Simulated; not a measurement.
# AgI: phonon dispersion

AgI, cubic, space group F4̄3m (No. 216); a = 6.348 Å. Frequencies computed with LDA from force constants that density-functional perturbation theory gave on 4 × 4 × 4 wavevectors (a plane-wave cutoff of 420 eV and 12 × 12 × 12 k-points), at the computed lattice constants. The density of states beside it is slightly smoothed.

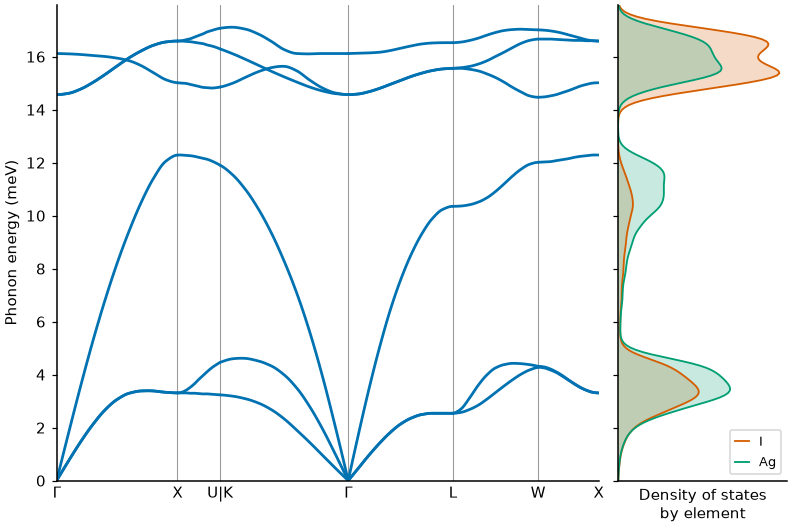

## Read from the plot

1. Which of the acoustic branches coincide along a line from Γ?
2. What do the slopes of the acoustic branches at Γ tell?
3. What is the widest gap in the spectrum on these lines?
4. What is the highest frequency on the path, in meV and in THz?

## Answers

1. Along Γ–X, for example, the two lowest branches coincide: they are the transverse acoustic pair, which reaches 3.3 meV at X.
2. The slopes of the acoustic branches next to Γ give speeds of sound towards X of 1.2 km/s for the two transverse waves and 2.8 km/s for the longitudinal one.
3. It runs from 12.3 to 14.5 meV, with three branches below it.
4. 17.1 meV, which is 4.14 THz.

The LO–TO splitting is included. It puts the highest mode at Γ, approached from X, at 16.1 meV; without it all modes there would lie at 14.6 meV or below.

Measured cost: 5.5 min on 4 threads of AMD EPYC 7R13 (Zen 3), shared host (DFPT phonons, LDA, AgI, 2 atoms, k-mesh 12×12×12, cutoff 420 eV, q-mesh 4×4×4).
